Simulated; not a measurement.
# ZnO: the cost of one run

Method: DFT PBEsol, scalar-relativistic, plane waves, PAW.

3 further runs of the same task are left out: 2 that didn't finish, 1 set aside as unsound or not needed.

## (1) The structure to begin with

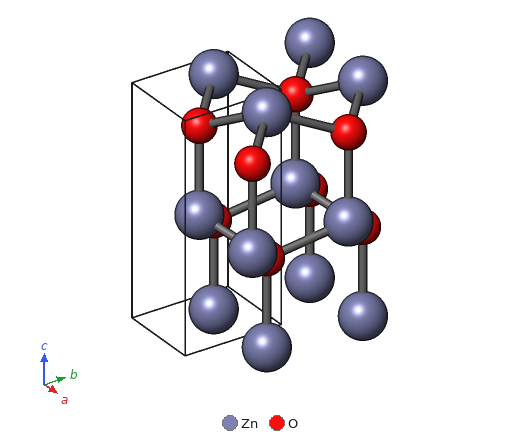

The starting structure, seen slightly off an axis (zinc blue, oxygen red). 2×2×1 cells are drawn. Atoms on the faces are drawn again on the opposite ones.

Coordinates:

```
Zn O
1.0
     3.23002    0.00000    0.00000
    -1.61501    2.79728    0.00000
     0.00000    0.00000    5.21430
Zn O
2 2
Cartesian
  0.0000 1.8649 0.0083
  1.6150 0.9324 2.6154
  0.0000 1.8649 1.9841
  1.6150 0.9324 4.5913
```

This cell was relaxed beforehand with the same method: volume 11.78 Å³/atom, gap on the mesh 0.70 eV.

## (2) A stricter relaxation

The response runs start from a cell at rest, found with their own mesh and filling of the bands.

input.yaml reads:

```yaml
crystal:
  lattice:
    - [3.2300235104, 0.0, 0.0]
    - [-1.6150117552, 2.7972824148, 0.0]
    - [0.0, 0.0, 5.2142972772]
  atoms:
    - { symbol: Zn, position: [0.3333333333, 0.6666666667, 0.0015843125] }
    - { symbol: Zn, position: [0.6666666667, 0.3333333333, 0.5015843125] }
    - { symbol: O, position: [0.3333333333, 0.6666666667, 0.3805156875] }
    - { symbol: O, position: [0.6666666667, 0.3333333333, 0.8805156875] }
basis:
  ecutwfc: 420
kpoints:
  mp_grid: { grid: [12, 12, 6] }
hamiltonian:
  xc: pbesol
scf:
  occupations: { method: fixed }
output:
  forces: true
  stress: true
  eigenvalues: true
relax:
  adjacent_minimum: "off"
  f_tol: 0.001
  max_steps: 60
  cell: { stress_tol: 0.01 }
```

Started as:

```
$ dft run input.yaml --threads 1 --pin off --max-ram 3072MiB --backend cpu --events-out ev --progress --plain --runs-dir out
```

What time and memory should one allow on 1 thread of Intel Xeon Platinum 8259CL at 2.50GHz (Skylake/Cascade Lake), shared host?

About 22 s, with a peak of 0.45 GiB.
